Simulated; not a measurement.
## Single-point calculation, with input and output: C3H7ClSi (charge −2)

The run: single-point calculation of C3H7ClSi, charge −2. Method and program: RKS PBE-QIDH/ANO-RCC-VTZP.

Some settings of this run were made unusual or wrong on purpose. The geometry comes from this level: PBE0-D4/def2-TZVP. Figures and captions count atoms from 1; the log counts them from 0 in places.

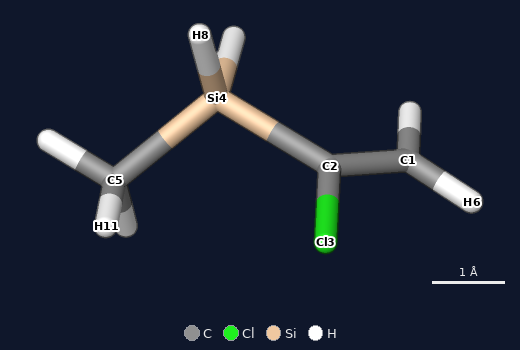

*The structure as given in the input (stick view, seen at a tilt; atoms are numbered from 1 in the order of the input).*

Bond lengths as drawn: C–C 1.33 Å, C–Cl 1.74 Å, C–H 1.08 to 1.09 Å, C–Si 1.86 to 1.87 Å and H–Si 1.49 Å.

### Input file
```yaml
crystal:
  periodic: [false, false, false]
  atoms:
    - {symbol: C, position_ang: [1.038616, 1.530399, 1.301119]}
    - {symbol: C, position_ang: [0.849350, 0.312322, 0.812231]}
    - {symbol: Cl, position_ang: [2.195062, -0.791971, 0.691811]}
    - {symbol: Si, position_ang: [-0.781108, -0.380670, 0.201529]}
    - {symbol: C, position_ang: [-0.644866, -0.911126, -1.580707]}
    - {symbol: H, position_ang: [2.007153, 1.882202, 1.639831]}
    - {symbol: H, position_ang: [0.198184, 2.212030, 1.372584]}
    - {symbol: H, position_ang: [-1.145192, -1.537850, 1.061407]}
    - {symbol: H, position_ang: [-1.791762, 0.697959, 0.376601]}
    - {symbol: H, position_ang: [-0.398403, -0.061953, -2.221543]}
    - {symbol: H, position_ang: [0.137364, -1.664745, -1.693830]}
    - {symbol: H, position_ang: [-1.587200, -1.341797, -1.927032]}
basis:
  gaussian: {orbitals: ANO-RCC-VTZP, fitting: {mean_field: def2-universal-jkfit}}
total_charge: -2
hamiltonian: {xc: {name: PBE-QIDH}}
scf: {lower_state_search: off}
output: {forces: true}
```

Run on 4 threads of Arm Neoverse V2, 23 GiB of memory available, shared host.

Run as:
```bash
dft run in.yaml --threads 4 --pin off --events-out ev --progress --plain --max-ram 10444MiB
```

### The program's output
```
Functional definition: PBE-QIDH
  name "PBE-QIDH"
  cite "Brémond, Sancho-García, Pérez-Jiménez & Adamo, J. Chem. Phys. 141, 031101 (2014) doi:10.1063/1.4890314"
  cite "Perdew, Burke & Ernzerhof, Phys. Rev. Lett. 77, 3865 (1996) doi:10.1103/PhysRevLett.77.3865"
  parameter a = 3^(-1/3)
  parameter c = 1/3
  exchange = (1 - a)*pbe_x + a*exact_x
  correlation = (1 - c)*pbe_c + c*(mp2_os + mp2_ss)
these checks for a lower state are left out or cut short: starts, cluster_reference, orbital_swaps, neighbouring_geometries, increment
607 factors; integrals over basis functions are off by at most 5.6e-1 eV
mean field evaluation 1: about -23645.9485 eV, gradient 4.5e1 eV
mean field evaluation 2: about -23645.9480 eV, gradient 4.5e1 eV
mean field evaluation 4: about -23652.7963 eV, gradient 1.3e1 eV
mean field evaluation 8: about -23653.7661 eV, gradient 5.5e-1 eV
mean field evaluation 16: about -23653.7729 eV, gradient 1.5e-3 eV
mean field -23653.77292096 eV, -869.2601217421 hartree, gradient 7.8e-6 eV, S^2 0.000000; 0 other end points of the search recorded, 0 dependent functions left out; unrestricted orbitals would lower it
13 core orbitals not correlated: weight in the atoms' cores, before any rotation towards them, 1.000 or more for the frozen orbitals, at most 0.000 for the correlated occupied ones
reference -23653.77293197 eV, -869.2601221468 hartree; 16, 16 occupied and 227, 227 virtual orbitals, 607 factors
second order -26.66694713 eV of doubles, -0.00000000 eV of singles
the calculation of the forces begins
Total energy: -23662.66191435 eV, -869.5867862240 hartree
Relativity: scalar
Atom 0 at     1.038616     1.530399     1.301119 Å, force     0.258596     0.138998     0.283455 eV/Å
Atom 1 at     0.849350     0.312322     0.812231 Å, force    -0.348618     0.068736    -0.144066 eV/Å
Atom 2 at     2.195062    -0.791971     0.691811 Å, force     0.273967    -0.136352     0.088620 eV/Å
Atom 3 at    -0.781108    -0.380670     0.201529 Å, force    -0.107590     0.102506    -0.217599 eV/Å
Atom 4 at    -0.644866    -0.911126    -1.580707 Å, force     0.084351    -0.027673    -0.052177 eV/Å
Atom 5 at     2.007153     1.882202     1.639831 Å, force    -0.229810     0.032220    -0.094121 eV/Å
Atom 6 at     0.198184     2.212030     1.372584 Å, force     0.127299    -0.063868    -0.021289 eV/Å
Atom 7 at    -1.145192    -1.537850     1.061407 Å, force     0.002614     0.024318     0.018684 eV/Å
Atom 8 at    -1.791762     0.697959     0.376601 Å, force     0.084001    -0.101504     0.074639 eV/Å
Atom 9 at    -0.398403    -0.061953    -2.221543 Å, force    -0.071491    -0.107552     0.085059 eV/Å
Atom 10 at     0.137364    -1.664745    -1.693830 Å, force    -0.121380     0.058524    -0.017262 eV/Å
Atom 11 at    -1.587200    -1.341797    -1.927032 Å, force     0.048060     0.011647    -0.003943 eV/Å
Dipole moment:     1.596706    -0.647905     0.586425 e Å
Checks for a lower state left out: starts, cluster_reference, orbital_swaps, neighbouring_geometries, increment
```

### What the run reported

- outcome: converged
- total energy: −23662.6619 eV
- mean-field energy: −23653.7729 eV
- SCF solution under orbital rotations: stable within restricted orbitals
- largest force (length of the vector): 0.408 eV/Å
- wall time: 21 s (CPU time 77 s)
- peak memory: 0.78 GiB

### Diagnosis

This input holds a deliberate fault: charge. The run converged all the same; its numbers are those of the faulty input and shouldn't be used.
